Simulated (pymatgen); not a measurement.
# Diffraction lines of HoCuAs₂

HoCuAs₂, tetragonal, space group P4/nmm (No. 129), with a = 3.874 Å and c = 9.827 Å. This is a computed pattern, not a measured one: kinematic neutron intensities for neutrons of 2.0775 Å from 10° to 90°, with the atoms at rest, nuclear scattering alone. Lines under 1 % of the strongest are left out.

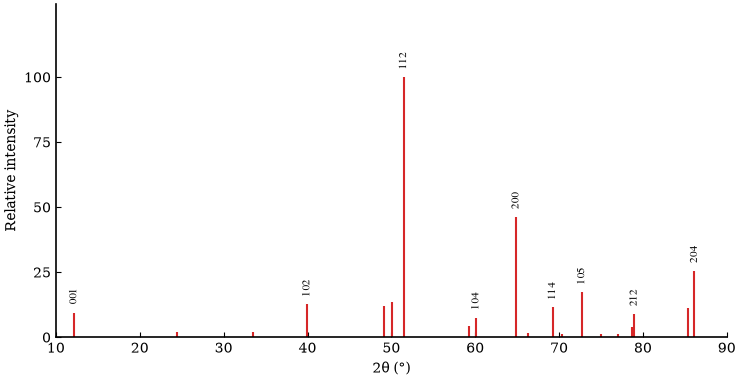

The strongest line is (112) at 2θ = 51.46°, which by Bragg's law belongs to a spacing of 2.393 Å. The next strongest, (200) at 64.86°, reaches 46 % of it. Towards low angles the pattern ends with (001) at 12.13°, from planes 9.827 Å apart. The lines (001), (004) and (006) are orders of reflection by the same planes, stacked along the long c axis. Three lines reach a fifth of the strongest: (112), (200) and (204).

The nine strongest lines:

| 2θ (°) | d (Å) | hkl | planes | relative intensity |
| --- | --- | --- | --- | --- |
| 39.93 | 3.042 | 102 | 8 | 13 |
| 49.07 | 2.501 | 103 | 8 | 12 |
| 50.02 | 2.457 | 004 | 2 | 13 |
| 51.46 | 2.393 | 112 | 8 | 100 |
| 64.86 | 1.937 | 200 | 4 | 46 |
| 69.21 | 1.829 | 114 | 8 | 11 |
| 72.69 | 1.753 | 105 | 8 | 17 |
| 85.42 | 1.532 | 213 | 16 | 11 |
| 86.14 | 1.521 | 204 | 8 | 25 |

Cost of the run (pymatgen, neutron powder pattern, HoCuAs2): 1.4 s of wall time on 1 thread of Arm Neoverse V1, shared host.
